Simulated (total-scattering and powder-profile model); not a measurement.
# What X-rays and neutrons weigh differently in V₂PO₅

V₂PO₅ in the monoclinic space group C2/c, a = 7.625 Å, b = 7.625 Å, c = 7.259 Å and β = 121.6° (computed by DFT). Both functions were computed from this structure, cut at Q = 20 Å⁻¹.

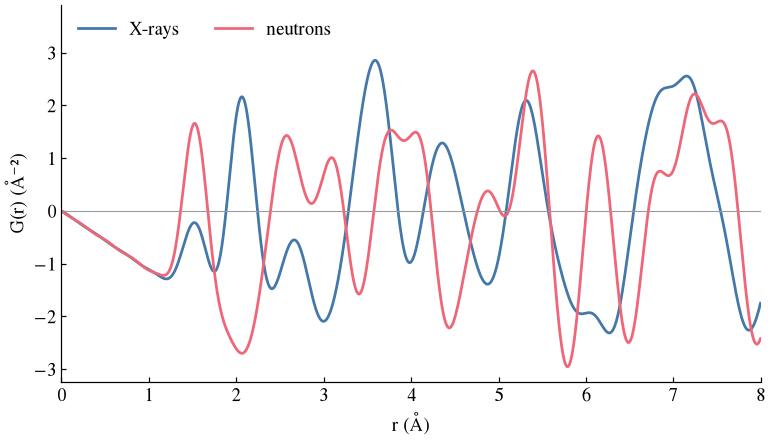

Every pair of atoms contributes at the same distance to both curves, but not with the same weight, since it counts by the product of what both atoms scatter. V–V pairs, nearest at 2.70 Å, have a weight of 3.32 with X-rays and 0.01 with neutrons (1 would be a pair of average scatterers). X-rays weigh atoms by their electrons (V 23, P 15 and O 8), neutrons by nuclear scattering lengths (V −0.4 fm, P 5.1 fm and O 5.8 fm). The structure is taken as given: this run doesn't tell whether it is the form that the compound takes at room conditions.
